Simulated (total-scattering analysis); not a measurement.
# Ripples in G(r) from a short Q range: liquid (K₀.₅₅,Cs₀.₂₉,Li₀.₁₆)Cl

The sample is liquid (K₀.₅₅,Cs₀.₂₉,Li₀.₁₆)Cl at 1000 K, 800 atoms in a periodic box. The method: classical molecular dynamics, Lennard-Jones and Coulomb ion parameters for SPC/E (Joung and Cheatham, J. Phys. Chem. B 112, 9020 (2008)), full charges. The density is 1.87 g/cm³. All curves are averages over 8.4 ps. How it was made: 800 atoms placed at random at 2.06 g/cm³, melted at 1800 K for 8 ps, cooled at 100 K/ps. Whether it lies above its melting point isn't tested.

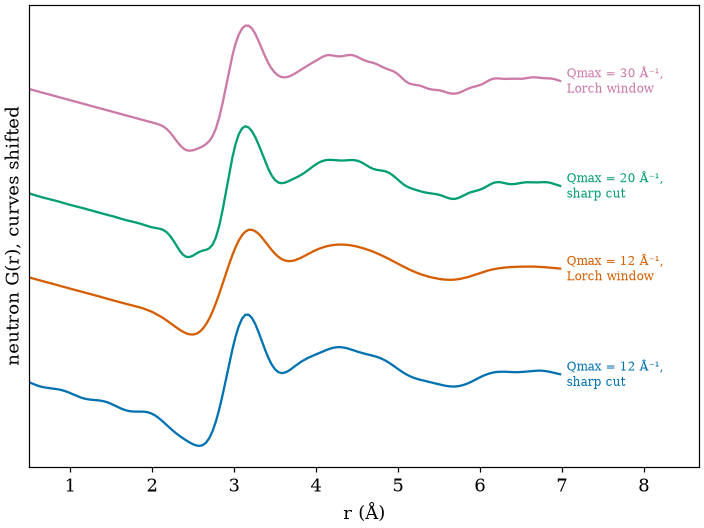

G(r) is the sine transform of Q(S(Q) − 1), and S(Q) is only known up to some Qmax. A sharp cut leaves ripples where there are no pairs, well below the first peak at 3.14 Å. A Lorch window, which fades S(Q) − 1 out towards Qmax, takes most of them away and widens the peaks in return.

Unless a measurement is named, the values are calculated.

Run time: 61 s on 1 thread of AMD EPYC 9R45 (Zen 5), shared host (LAMMPS, dynamics of 29157 steps in all, Cs116K219Li65Cl400, 800 atoms).
